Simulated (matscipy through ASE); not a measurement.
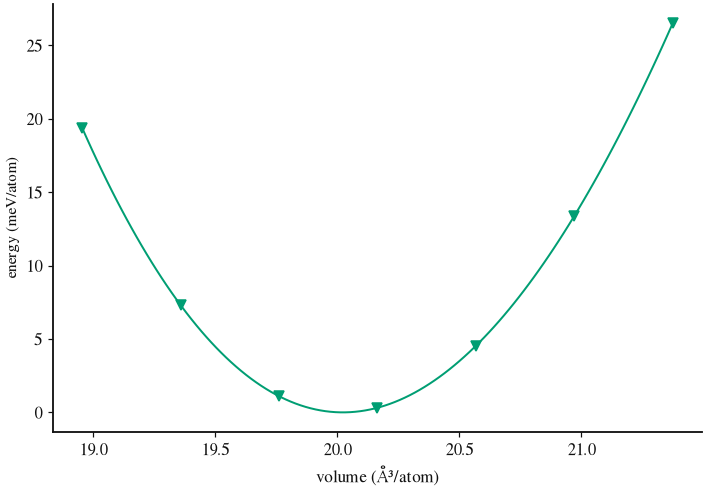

The figure shows the energy against volume.

Computed with matscipy through ASE ASE 3.29.0, matscipy 1.3.0: interatomic potential or force field; energies at scaled volumes of the given cell, shape and fractions fixed unless a setting frees them, counted from the fit's minimum, third-order Birch-Murnaghan fit.

Q: For which of these solids was it computed?
A. SiC, P6_3mc (No. 186)
B. Si, Fd-3m (No. 227)
C. C, Fd-3m (No. 227)

A: B, Si: energy from 0.31 meV/atom to 26.49 meV/atom, V0 20.02 Å³/atom, B0 102 GPa. The others give: SiC, energy from 0.02 meV/atom to 62.44 meV/atom, V0 10.09 Å³/atom, B0 224 GPa; C, energy from 0.01 meV/atom to 29.07 meV/atom, V0 5.667 Å³/atom, B0 426 GPa.

For SiC, limits of the calculation: shape and atomic fractions are frozen while scaling, which makes layered, chain and framework solids too stiff.

Cost: 3 timed runs behind this took 1 to 1.6 s of wall time each, on one thread of Arm Neoverse V1. The hosts were shared with other jobs, which can slow a run.
